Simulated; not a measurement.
# GaAs: electron bands

GaAs, hexagonal, space group P6₃mc (No. 186), a = 3.948 Å and c = 6.512 Å. These bands were calculated with the LDA functional (a plane-wave cutoff of 420 eV and 12 × 12 × 6 k-points). Dots are the computed points. Zero is the top of the valence band.

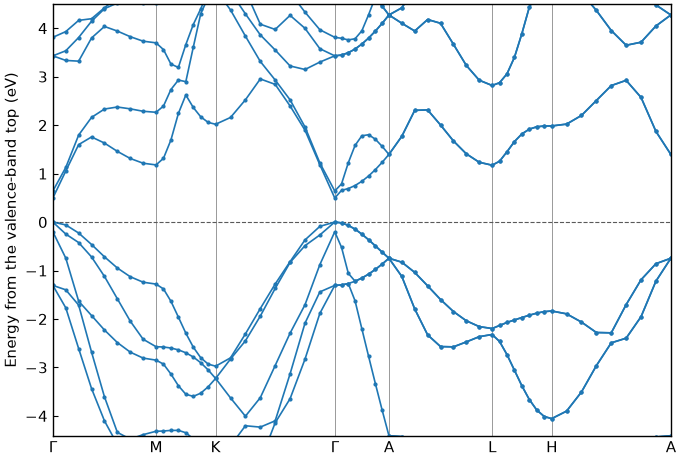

Both band edges lie at Γ on this path. The smallest gap on the path, 0.50 eV, is a vertical one to within 0.01 eV. Gaps from LDA tend to fall short of measured ones, often by a third or more. Spin–orbit coupling isn't included.

```
point  highest filled (eV)  lowest empty (eV)  difference (eV)
    Γ                 0.00               0.50             0.50
    M                −1.28               1.18             2.46
    K                −2.97               2.02             4.99
    A                −0.75               1.40             2.14
    L                −2.20               1.17             3.37
    H                −1.84               1.98             3.82
```

Measured cost of the runs behind these results (LDA, GaAs, 4 atoms, k-mesh 12×12×6, cutoff 420 eV), all on 2 threads of Intel Xeon Platinum 8259CL at 2.50GHz (Skylake/Cascade Lake), shared host:

| run | dense mesh | wall time |
| --- | --- | --- |
| cell relaxation | – | 32 s |
| SCF, dense-mesh levels and bands, from a saved state | 18×18×10 | 26 s |
